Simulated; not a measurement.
**Charge state +1 of Mn_B in BP (F-43m)**

One charge state (+1) of a substitutional impurity in BP (F-43m), run in a cell of 54 host atoms with 1 B taken out and 1 Mn put in.

Method: plane-wave PAW DFT, r2SCAN; relaxation and single points of a defect supercell at fixed charge in a uniform background.

**1. The starting structure**

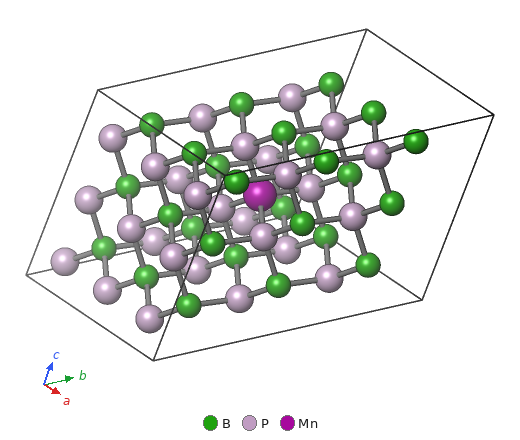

Start, viewed slightly off an axis; boron green, phosphorus pink, manganese purple.

The cell holds 54 atoms: 26 B, 27 P and 1 Mn. Its edges and angles: a = 9.623 Å, b = 9.623 Å, c = 9.623 Å, α = 60.0°, β = 60.0°, γ = 60.0°. It derives from BP (space group F-43m). Nearest the centre at fractional (0.667, 0.333, 0.667): Mn47 at 0.00 Å, P22 at 1.96 Å, P40 at 1.96 Å, P24 at 1.96 Å, P28 at 1.96 Å, B41 at 3.21 Å, B35 at 3.21 Å, B29 at 3.21 Å. The cell carries charge +1.

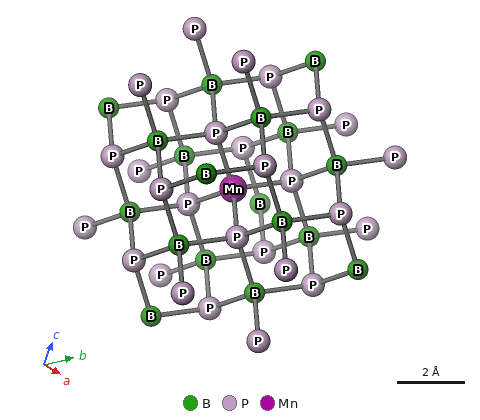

The atoms within 5 Å of the centre.

Known beforehand: the electronic dielectric constant, 9.31, and the static one, 9.42, computed on the host (DFPT, PBEsol, on the r2SCAN cell), and a cell off the functional's own equilibrium shifts the ionic part.

The cell's shortest repeat is 9.6 Å.

The total moment is held at 3 μB.

**2. Relaxing the atoms, r2SCAN**

Each atom starts 0.05 Å or so off its site in a random direction: a symmetric start keeps its symmetry, and would miss off-centre moves and Jahn–Teller distortions. Forces are taken on a 2×2×2 shifted mesh. The cell holds 1 electron fewer than the neutral one, with a uniform background that keeps it neutral on the whole. The moment is locked at 3 μB to get this spin state; other moments, where tried, are runs of their own.

Contents of qp1_M3.relax/input.yaml:

```yaml
crystal:
  lattice:
    - [0.0, 6.80455623, 6.80455623]
    - [6.80455623, 0.0, 6.80455623]
    - [6.80455623, 6.80455623, 0.0]
  atoms:
    - { symbol: B, position: [0.0, 0.0, 0.0] }
    - { symbol: P, position: [0.25, 0.25, 0.25] }
    - { symbol: B, position: [0.0, 0.0, 0.33333333] }
    - { symbol: P, position: [0.25, 0.25, 0.58333333] }
    - { symbol: B, position: [0.0, 0.0, 0.66666667] }
    - { symbol: P, position: [0.25, 0.25, 0.91666667] }
    - { symbol: B, position: [0.0, 0.33333333, 0.0] }
    - { symbol: P, position: [0.25, 0.58333333, 0.25] }
    - { symbol: B, position: [0.0, 0.33333333, 0.33333333] }
    - { symbol: P, position: [0.25, 0.58333333, 0.58333333] }
    - { symbol: B, position: [0.0, 0.33333333, 0.66666667] }
    - { symbol: P, position: [0.25, 0.58333333, 0.91666667] }
    - { symbol: B, position: [0.0, 0.66666667, 0.0] }
    - { symbol: P, position: [0.25, 0.91666667, 0.25] }
    - { symbol: B, position: [0.0, 0.66666667, 0.33333333] }
    - { symbol: P, position: [0.25, 0.91666667, 0.58333333] }
    - { symbol: B, position: [0.0, 0.66666667, 0.66666667] }
    - { symbol: P, position: [0.25, 0.91666667, 0.91666667] }
    - { symbol: B, position: [0.33333333, 0.0, 0.0] }
    - { symbol: P, position: [0.58333333, 0.25, 0.25] }
    - { symbol: B, position: [0.33333333, 0.0, 0.33333333] }
    - { symbol: P, position: [0.58333333, 0.25, 0.58333333] }
    - { symbol: B, position: [0.33333333, 0.0, 0.66666667] }
    - { symbol: P, position: [0.58333333, 0.25, 0.91666667] }
    - { symbol: B, position: [0.33333333, 0.33333333, 0.0] }
    - { symbol: P, position: [0.58333333, 0.58333333, 0.25] }
    - { symbol: B, position: [0.33333333, 0.33333333, 0.33333333] }
    - { symbol: P, position: [0.58333333, 0.58333333, 0.58333333] }
    - { symbol: B, position: [0.33333333, 0.33333333, 0.66666667] }
    - { symbol: P, position: [0.58333333, 0.58333333, 0.91666667] }
    - { symbol: B, position: [0.33333333, 0.66666667, 0.0] }
    - { symbol: P, position: [0.58333333, 0.91666667, 0.25] }
    - { symbol: B, position: [0.33333333, 0.66666667, 0.33333333] }
    - { symbol: P, position: [0.58333333, 0.91666667, 0.58333333] }
    - { symbol: B, position: [0.33333333, 0.66666667, 0.66666667] }
    - { symbol: P, position: [0.58333333, 0.91666667, 0.91666667] }
    - { symbol: B, position: [0.66666667, 0.0, 0.0] }
    - { symbol: P, position: [0.91666667, 0.25, 0.25] }
    - { symbol: B, position: [0.66666667, 0.0, 0.33333333] }
    - { symbol: P, position: [0.91666667, 0.25, 0.58333333] }
    - { symbol: B, position: [0.66666667, 0.0, 0.66666667] }
    - { symbol: P, position: [0.91666667, 0.25, 0.91666667] }
    - { symbol: B, position: [0.66666667, 0.33333333, 0.0] }
    - { symbol: P, position: [0.91666667, 0.58333333, 0.25] }
    - { symbol: B, position: [0.66666667, 0.33333333, 0.33333333] }
    - { symbol: P, position: [0.91666667, 0.58333333, 0.58333333] }
    - { symbol: Mn, position: [0.66666667, 0.33333333, 0.66666667], spin: 3.0 }
    - { symbol: P, position: [0.91666667, 0.58333333, 0.91666667] }
    - { symbol: B, position: [0.66666667, 0.66666667, 0.0] }
    - { symbol: P, position: [0.91666667, 0.91666667, 0.25] }
    - { symbol: B, position: [0.66666667, 0.66666667, 0.33333333] }
    - { symbol: P, position: [0.91666667, 0.91666667, 0.58333333] }
    - { symbol: B, position: [0.66666667, 0.66666667, 0.66666667] }
    - { symbol: P, position: [0.91666667, 0.91666667, 0.91666667] }
  host:
    repeats: [3, 3, 3]
    atoms:
      - { symbol: B, position: [0.0, 0.0, 0.0] }
      - { symbol: P, position: [0.75, 0.75, 0.75] }
total_charge: 1
basis:
  ecutwfc: 500
  xc_grid: 2
hamiltonian:
  xc: r2scan
  pseudopotentials: { kind: paw, paw: { folder: soft_1 } }
kpoints:
  mp_grid: { grid: [2, 2, 2], shift: [0.5, 0.5, 0.5] }
magnetization:
  spin_polarized: true
  initial_magnetization: 3
  spin_locking: { lock_magnetization: hard }
scf:
  occupations: { method: fixed }
  max_iter: 80
output:
  forces: true
  charged_corrections:
    epsilon: 9.31
    static_epsilon: 9.42
    defect_position: [0.666667, 0.333333, 0.666667]
relax:
  f_tol: 0.02
  max_steps: 80
  random_displacement: { amplitude: 0.05, seed: 1785 }
checkpoint:
  write: "../qp1_M3.relax.run"
  compress: false
  write_wavefunctions: true
  write_every: 100000
```

Launch:

```console
> dft run input.yaml --threads 4 --pin off --max-ram 7536MiB --backend cpu --events-out ev --progress --plain --runs-dir out
```

Numbers of over 12 decimals in the logs are rounded to 6 here.

Output:

```text
[... repeated set-up lines and file paths are left out, and long positions are rounded to six places ...]
Warning: This run holds its total moment fixed (magnetization.spin_locking.lock_magnetization: hard) and mixes its density by anderson or broyden (scf.mixing.algorithm, typed or taken by auto). [...]
Engine: dft, aarch64-unknown-linux-gnu
Pseudopotentials: kind: paw
Pseudopotential: B, paw, valence charge 3, recommended cutoff 500 eV (meta_gga), soft_1/B.paw
Pseudopotential: P, paw, valence charge 5, recommended cutoff 500 eV (meta_gga), soft_1/P.paw
Pseudopotential: Mn, paw, valence charge 15, recommended cutoff 500 eV (meta_gga), soft_1/Mn.paw
Functional definition: r2SCAN
  parameter k0 = 0.174
  parameter k1 = 0.065
  parameter a1 = 4.9479
  exchange = r2scan_x(k0 = k0, k1 = k1, a1 = a1)
  correlation = r2scan_c
Crystal: 54 atoms, lattice volume = 630.129 Å³
Basis set: ecut = 500 eV, 16049 PW (Γ), exchange–correlation on 144×144×144 points (8 copies of the dense FFT grid, shifted against one another)
Bands: 169, of which v1, the nominal top of the filled ones, is band 114 counted from 1 (113 counted from 0)
Symmetry: 1 space group operations
k-points: 4 of 8 (time reversal used)
Non-local potential: B, projectors of the file, l = 0: 2, l = 1: 2, l = 2: 1
Non-local potential: P, projectors of the file, l = 0: 2, l = 1: 2, l = 2: 1
Non-local potential: Mn, projectors of the file, l = 0: 3, l = 1: 2, l = 2: 3, l = 3: 1
PAW form: soft (Blöchl's): semilocal exchange-correlation on the pseudo side does not see the compensation charge
PAW frozen core: B, regenerated for the run's functional (the file was generated under x = pbe(κ = 0.804, μ = 0.219515), c = pbe(β = 0.066725))
PAW frozen core: P, regenerated for the run's functional (the file was generated under x = pbe(κ = 0.804, μ = 0.219515), c = pbe(β = 0.066725))
PAW frozen core: Mn, regenerated for the run's functional (the file was generated under x = pbe(κ = 0.804, μ = 0.219515), c = pbe(β = 0.066725))
PAW one-centre angular grid: B, 302 points (default); XC on 223 of its mesh's 2233 points in the sphere
PAW one-centre angular grid: P, 302 points (default); XC on 160 Gauss nodes
PAW one-centre angular grid: Mn, 590 points (default); XC on 160 Gauss nodes
Initial density: superposition of atomic densities (chi_scale 0.1, normalization cell, long waves kept (reshape's long-wave potential 0.16 eV rms))
Starting moments: Σ|m| = 3 μB on 1 of 54 sites
Initial wavefunctions: pseudopotential atomic-orbital guess
Functional: x = r2scan, c = r2scan; τ floored in thin density (d = 2e-4 eV/Å³)
SCF iter   1: F=—  HF=-28525.893406 eV  |F-HF|=—  |Δ(HF+E_count)|=         —  Δρ=1.05e-1 (↑5.17e-2 ↓1.05e-1)  dr2=2.26e2  dr2_τ=1.78e0  dr2_m=6.14e0  M=3.000 μB ∫|m|=3.000 μB  β_m=1.20  ethr=3.10e-3  ⟨swp⟩=5.0  Hψ=5039  notcnv=0  defer=409
preconditioner: auto → Resta (q_TF=auto, 2.301 Å⁻¹)  ε∞=4.6  [insulator: Δε(μ)=0.052 eV  Ē_g=11.473 eV  n_scr=136 (ndim 8)  ℏωp=21.9 eV  f_vac=0.000  ε∞_Penn≈4.6]
spin=Collinear: Resta preconditioning applied to the charge; magnetization (m = ρ↑ − ρ↓) channel mixes plain (no charge-response kernel on spin).
SCF iter   2: F=—  HF=-28511.189390 eV  |F-HF|=—  |Δ(HF+E_count)|=    1.47e1  Δρ=7.43e-2 (↑5.53e-2 ↓7.43e-2)  dr2=1.11e2  dr2_τ=8.70e-1  dr2_m=8.47e-1  M=3.000 μB ∫|m|=3.022 μB  β_m=1.20  ethr=3.10e-3  ⟨swp⟩=5.8  Hψ=3200  notcnv=0  defer=427  κ⁻¹=1.0e0(r=1)
SCF iter   3: F=—  HF=-28502.696391 eV  |F-HF|=—  |Δ(HF+E_count)|=    8.49e0  Δρ=2.89e-2 (↑2.81e-2 ↓2.89e-2)  dr2=1.59e1  dr2_τ=6.09e-2  dr2_m=1.14e0  M=3.000 μB ∫|m|=3.132 μB  β_m=1.20  ethr=3.10e-3  ⟨swp⟩=3.9  Hψ=2416  notcnv=0  defer=420  κ⁻¹=1.1e-2(r=2)
SCF iter   4: F=—  HF=-28500.611049 eV  |F-HF|=—  |Δ(HF+E_count)|=    2.09e0  Δρ=1.60e-2 (↑1.56e-2 ↓1.60e-2)  dr2=4.89e0  dr2_τ=2.09e-2  dr2_m=2.91e-1  M=3.000 μB ∫|m|=3.372 μB  β_m=1.20  ethr=3.10e-3  ⟨swp⟩=2.8  Hψ=2126  notcnv=0  defer=424  κ⁻¹=9.2e-3(r=3)
SCF iter   5: F=—  HF=-28500.640755 eV  |F-HF|=—  |Δ(HF+E_count)|=   2.97e-2  Δρ=9.30e-3 (↑7.31e-3 ↓9.30e-3)  dr2=8.58e-1  dr2_τ=8.26e-3  dr2_m=2.05e-1  M=3.000 μB ∫|m|=3.429 μB  β_m=1.20  ethr=2.15e-3  ⟨swp⟩=3.4  Hψ=2122  notcnv=0  defer=428  κ⁻¹=6.7e-4(r=4)
SCF iter   6: F=—  HF=-28501.114024 eV  |F-HF|=—  |Δ(HF+E_count)|=   4.73e-1  Δρ=5.78e-3 (↑2.56e-3 ↓5.78e-3)  dr2=4.18e-1  dr2_τ=1.32e-3  dr2_m=3.97e-2  M=3.000 μB ∫|m|=3.329 μB  β_m=1.20  ethr=3.78e-4  ⟨swp⟩=3.4  Hψ=1902  notcnv=0  defer=428  κ⁻¹=8.0e-5(r=5)
SCF iter   7: F=—  HF=-28501.116417 eV  |F-HF|=—  |Δ(HF+E_count)|=   2.39e-3  Δρ=1.21e-3 (↑1.19e-3 ↓1.21e-3)  dr2=2.90e-2  dr2_τ=3.19e-4  dr2_m=6.73e-4  M=3.000 μB ∫|m|=3.353 μB  β_m=1.20  ethr=1.84e-4  ⟨swp⟩=2.5  Hψ=2063  notcnv=0  defer=428  κ⁻¹=4.1e-5(r=6)
SCF iter   8: F=—  HF=-28501.122758 eV  |F-HF|=—  |Δ(HF+E_count)|=   6.34e-3  Δρ=5.60e-4 (↑5.32e-4 ↓5.60e-4)  dr2=4.14e-3  dr2_τ=1.16e-4  dr2_m=1.43e-4  M=3.000 μB ∫|m|=3.366 μB  β_m=1.20  ethr=1.28e-5  ⟨swp⟩=3.4  Hψ=2121  notcnv=0  defer=428  κ⁻¹=3.4e-6(r=7)
SCF iter   9: F=—  HF=-28501.124019 eV  |F-HF|=—  |Δ(HF+E_count)|=   1.26e-3  Δρ=4.05e-4 (↑3.05e-4 ↓4.05e-4)  dr2=1.51e-3  dr2_τ=3.77e-5  dr2_m=1.23e-4  M=3.000 μB ∫|m|=3.374 μB  β_m=1.20  ethr=1.83e-6  ⟨swp⟩=2.5  Hψ=1685  notcnv=0  defer=428  κ⁻¹=8.3e-7(r=8)
SCF iter  10: F=—  HF=-28501.125137 eV  |F-HF|=—  |Δ(HF+E_count)|=   1.12e-3  Δρ=1.05e-4 (↑1.05e-4 ↓9.08e-5)  dr2=1.32e-4  dr2_τ=1.89e-6  dr2_m=1.44e-5  M=3.000 μB ∫|m|=3.374 μB  β_m=1.20  ethr=6.66e-7  ⟨swp⟩=2.0  Hψ=1878  notcnv=0  defer=428  κ⁻¹=4.9e-7(r=8)
SCF iter  11: F=—  HF=-28501.125191 eV  |F-HF|=—  |Δ(HF+E_count)|=   5.35e-5  Δρ=5.97e-5 (↑5.97e-5 ↓3.57e-5)  dr2=3.44e-5  dr2_τ=2.62e-7  dr2_m=4.33e-6  M=3.000 μB ∫|m|=3.372 μB  β_m=1.20  ethr=5.80e-8  ⟨swp⟩=2.0  Hψ=1862  notcnv=0  defer=428  κ⁻¹=2.4e-6(r=8)
SCF iter  12: F=-28501.125198 eV  HF=-28501.125197 eV  |F-HF|=5.84e-7  |Δ(HF+E_count)|=   6.29e-6  Δρ=1.12e-5 (↑1.12e-5 ↓9.61e-6)  dr2=1.46e-6  dr2_τ=6.03e-8  dr2_m=1.60e-7  M=3.000 μB ∫|m|=3.373 μB  ethr=4.41e-9  ⟨swp⟩=4.5  Hψ=3662  notcnv=0
SCF 1 converged in 12 iterations: F = -28501.125198 eV  dr2 = 1.46e-6
  greatest PAW one-centre occupation: 1.001 electrons in one spin orbital (limit 2), on the Mn atom at site 46 (counted from 0), in its partial waves of l = 1
relax step   1: F+E_penalty+E_count = -28501.12519773 eV  Δ(F+E_penalty+E_count) = +0.000e0 eV  max|allowed force component| = 4.322e0 eV/Å  Δτ_max = 0.0000 Å  (12 SCF iters, dr2 threshold 1.00e-5 eV, accepted)
[... the SCF cycles and remarks between the steps are left out from here to the last step ...]
[...]
SCF iter   2: F=—  HF=-28504.527242 eV  |F-HF|=—  |Δ(HF+E_count)|=   3.03e-5  Δρ=5.62e-5 (↑5.62e-5 ↓5.14e-5)  dr2=6.38e-5  dr2_τ=2.35e-7  dr2_m=1.84e-7  M=3.000 μB ∫|m|=3.892 μB  β_m=1.20  ethr=7.62e-8  ⟨swp⟩=2.0  Hψ=2324  notcnv=0  defer=428  κ⁻¹=1.0e0(r=1)
SCF iter   3: F=—  HF=-28504.527018 eV  |F-HF|=—  |Δ(HF+E_count)|=   2.24e-4  Δρ=3.59e-5 (↑3.37e-5 ↓3.59e-5)  dr2=3.38e-5  dr2_τ=7.45e-8  dr2_m=5.57e-8  M=3.000 μB ∫|m|=3.893 μB  β_m=1.20  ethr=2.81e-8  ⟨swp⟩=2.0  Hψ=1859  notcnv=0  defer=426  κ⁻¹=1.8e-1(r=2)
SCF iter   4: F=—  HF=-28504.527021 eV  |F-HF|=—  |Δ(HF+E_count)|=   3.43e-6  Δρ=1.94e-5 (↑1.94e-5 ↓1.46e-5)  dr2=4.61e-6  dr2_τ=2.11e-8  dr2_m=2.34e-7  M=3.000 μB ∫|m|=3.893 μB  β_m=1.20  ethr=1.49e-8  ⟨swp⟩=2.0  Hψ=1860  notcnv=0  defer=426  κ⁻¹=5.4e-2(r=3)
SCF iter   5: F=—  HF=-28504.527023 eV  |F-HF|=—  |Δ(HF+E_count)|=   1.65e-6  Δρ=7.06e-6 (↑7.06e-6 ↓6.87e-6)  dr2=1.27e-6  dr2_τ=3.60e-9  dr2_m=1.16e-8  M=3.000 μB ∫|m|=3.894 μB  β_m=1.20  ethr=2.03e-9  ⟨swp⟩=2.0  Hψ=1863  notcnv=0  defer=427  κ⁻¹=2.2e-3(r=4)
SCF iter   6: F=—  HF=-28504.527024 eV  |F-HF|=—  |Δ(HF+E_count)|=   1.43e-6  Δρ=2.73e-6 (↑2.73e-6 ↓2.61e-6)  dr2=1.00e-7  dr2_τ=1.05e-9  dr2_m=1.57e-8  M=3.000 μB ∫|m|=3.895 μB  β_m=1.20  ethr=5.58e-10  ⟨swp⟩=2.0  Hψ=1863  notcnv=0  defer=428  κ⁻¹=5.3e-4(r=5)
SCF iter   7: F=-28504.527025 eV  HF=-28504.527024 eV  |F-HF|=9.94e-8  |Δ(HF+E_count)|=   2.12e-7  Δρ=1.32e-6 (↑1.22e-6 ↓1.32e-6)  dr2=2.79e-8  dr2_τ=1.56e-10  dr2_m=2.07e-9  M=3.000 μB ∫|m|=3.895 μB  ethr=4.41e-11  ⟨swp⟩=4.9  Hψ=3554  notcnv=0
SCF 5 converged in 7 iterations: F = -28504.527025 eV  dr2 = 2.79e-8
relax step   5: F+E_penalty+E_count = -28504.52702452 eV  Δ(F+E_penalty+E_count) = -2.224e-4 eV  max|allowed force component| = 7.236e-3 eV/Å  Δτ_max = 0.0023 Å  (7 SCF iters, accepted)
NSCF: frozen V_eff on 4 k-points
the band table was solved once a step of the walk had ended and its energy, with any forces and stress, was formed, with the checks that follow a solve (8141 applications of the Hamiltonian). They found nothing against the state; [...]
iter 1 solved again at ethr=1.23e-11 eV; its pass at ethr=3.10e-3 eV (dr2=2.80e-8 eV) is discarded
SCF iter   1: F=—  HF=-28504.527024 eV  |F-HF|=—  |Δ(HF+E_count)|=         —  Δρ=1.32e-6 (↑1.22e-6 ↓1.32e-6)  dr2=2.80e-8  dr2_τ=1.56e-10  dr2_m=2.05e-9  M=3.000 μB ∫|m|=3.895 μB  β_m=1.20  ethr=1.23e-11  ⟨swp⟩=1.0  Hψ=3776  notcnv=0
SCF iter   2: F=-28504.527025 eV  HF=-28504.527024 eV  |F-HF|=7.00e-8  |Δ(HF+E_count)|=   3.92e-8  Δρ=9.87e-7 (↑9.87e-7 ↓9.74e-7)  dr2=1.56e-8  dr2_τ=9.37e-11  dr2_m=1.34e-9  M=3.000 μB ∫|m|=3.895 μB  ethr=1.23e-11  ⟨swp⟩=3.0  Hψ=3200  notcnv=0
SCF 6 converged in 2 iterations: F = -28504.527025 eV  dr2 = 1.56e-8
NSCF: frozen V_eff on 4 k-points
the band table was solved once a step of the walk had ended and its energy, with any forces and stress, was formed, with the checks that follow a solve (4991 applications of the Hamiltonian). They found nothing against the state; [...]
SCF converged after 2 iterations
Stability not checked: this state was not tested for a lower state beside it, because the mixer in use, unlike msr1, does not test its closes by its own steps (another_mixer; see scf.mixing.algorithm and scf.lower_state_search)
Magnetization: 3.0000 μB (115.0000 up, 112.0000 down)
Absolute magnetization: 3.9023 μB (∫|ρ↑−ρ↓|, with the PAW one-centre terms)
Spin contamination: 0.3547 ħ² per cell (⟨S²⟩ above its minimum at these occupations)
Per-site moments (μB) at R_I (Å): [(-0.000213004, 0.808088), (-0.00471414, 0.804224), (-6.488911194554999e-5, 0.808210), [... 51 left out ...]
Free energy (F): -28504.527025 eV
Harris-Foulkes:  -28504.527024 eV  (|F-HF|=7.00e-8)
Internal energy: -28504.527025 eV  (E = F + TS)
E sigma→0 (E₀):  -28504.527025 eV
Fermi energy:    9.969687 (↑ 9.969687, ↓ 9.094644) eV
--- Per-component energies (eV) ---
  E_band       = 205.920172
  E_kinetic    = 3526.569193
  E_local      = -4977.194482  (includes V_loc(G=0)·N_el)
  E_nonlocal   = 1505.658472
  E_hartree    = 1849.981251
  E_xc         = -2807.215480
  E_vxc        = -3047.417207  (∫ρ·V_xc dr)
  E_paw        = -18693.041074  (= ΣΔE_a)
  E_vpaw       = -643.956162  (= ΣTr[D̂ρ^β])
  E_aug_tail   = 0.000084  (compensation charges beyond the density's cutoff)
  E_vtau       = 142.296959  (kinetic-family band-sum trace: ∫τ·v_τ [+ j·A + Jᵃ·Aᵃ] dr)
  E_ewald      = -8906.069707
  E_core_change = -3.215281  (= ΣΔE_core)
  E_smearing   = -0.000000  (= −TS)
  E_closure    = 0.000000  (closes the sum)
  E_deformation_potential = 16.566252  (in the stress; not in F)
  Σ components = -28504.527025   (vs F -28504.527025, Δ=0.00e0)
--- Forces (eV/Å), atoms counted from 1 ---
  atom   1  B      0.00018964    -0.00006152     0.00039530
  atom   2  P     -0.00030836    -0.00719097     0.00092640
  [... 19 atoms left out ...]
  atom  22  P      0.00050529    -0.00092509     0.00216416
  [... 1 atom left out ...]
  atom  24  P     -0.00043279    -0.00203407     0.00314867
  atom  25  B      0.00136090     0.00050129    -0.00157528
  [... 2 atoms left out ...]
  atom  28  P     -0.00256966     0.00080698    -0.00023877
  atom  29  B      0.00027901    -0.00042142    -0.00014096
  [... 5 atoms left out ...]
  atom  35  B      0.00129163    -0.00148896    -0.00001517
  [... 4 atoms left out ...]
  atom  40  P      0.00103758    -0.00180967     0.00043639
  atom  41  B     -0.00028118    -0.00013214    -0.00052695
  [... 3 atoms left out ...]
  atom  45  B      0.00002815     0.00013203    -0.00115234
  [... 1 atom left out ...]
  atom  47  Mn     0.00114056     0.00325612    -0.00043789
  [... 7 atoms left out ...]
  max |Σ_I F_I| component: 2.45e-3 eV/Å
--- Charged-cell corrections in eV (Makov–Payne, q = +1.000 e, ε = 9.420) ---
  F (periodic)     = -28504.527025  (uncorrected; the corrections below are reported, never added to it)
  E_corr1          = +0.257494  (monopole, q²α_M/2εL)
  F Makov-Payne    = -28504.269530  (F + E_corr1; no measured alignment; for a localised charge, not one spread in a band: unchecked)
  no potential alignment in this run, which stands beside a crystal: run the host's input off dft write-host-input, and read the two finished runs by dft place-levels (neither reads a slab, a wire or a sheet, whose cell leaves a vacuum)
--- Band table (eV; the first three rows and the last of 8) ---
  k-point 0 ↑: bands = ["-74.7152", "-42.2641", "-42.2409", "-42.2404", [... 161 left out ...] "15.8495", "15.8496", "15.9300", "16.1353"]
  k-point 1 ↑: bands = ["-74.7152", "-42.2641", "-42.2409", "-42.2404", [... 161 left out ...] "15.7597", "15.9114", "15.9143", "16.1036"]
  [... further k-points left out ...]
--- Relaxed structure (5 steps of the walk, 5 accepted, 0 SCFs on fresh bases) ---
  F+E_penalty+E_count = -28504.52702452 eV   max|allowed force component| = 7.236e-3 eV/Å
  atoms:
    - { symbol: B, position: [-0.000621, -0.000191, 0.000216] }
    - { symbol: P, position: [0.249475, 0.249765, 0.250316] }
    [... 19 atoms left out ...]
    - { symbol: P, position: [0.573843, 0.241335, 0.574699] }
    [... 1 atom left out ...]
    - { symbol: P, position: [0.572606, 0.240098, 0.945403] }
    - { symbol: B, position: [0.328155, 0.334410, 0.002209] }
    [... 2 atoms left out ...]
    - { symbol: P, position: [0.572563, 0.612158, 0.573434] }
    - { symbol: B, position: [0.328821, 0.334396, 0.667730] }
    [... 5 atoms left out ...]
    - { symbol: B, position: [0.328131, 0.668901, 0.667746] }
    [... 4 atoms left out ...]
    - { symbol: P, position: [0.944549, 0.240096, 0.573458] }
    - { symbol: B, position: [0.666897, -0.003671, 0.667735] }
    [... 3 atoms left out ...]
    - { symbol: B, position: [0.666892, 0.334398, 0.329665] }
    [... 1 atom left out ...]
    - { symbol: Mn, position: [0.666749, 0.334381, 0.667588] }
    [... 7 atoms left out ...]
```

Elapsed: 6.6 min, on 4 threads of Arm Neoverse V1, shared host; peak memory 3.7 GiB.

(Continued in part 2 of 2.)

[Logs are printed without paths, hosts, clocks, repeated set-up lines and the standing remarks that a program may print on its own settings, such as how far it seeks lower states.]

[Hosts, paths, dates, database ids (printed as entryN), source tags and the programs' standing remarks are cut or masked in the printed files.]

[A defect's name tells the site on which it was built; relaxed atoms can leave that site.]

[For some hosts the program warned that the k-mesh of the response run may be too coarse for force constants and the static dielectric constant; such warnings are not shown here.]
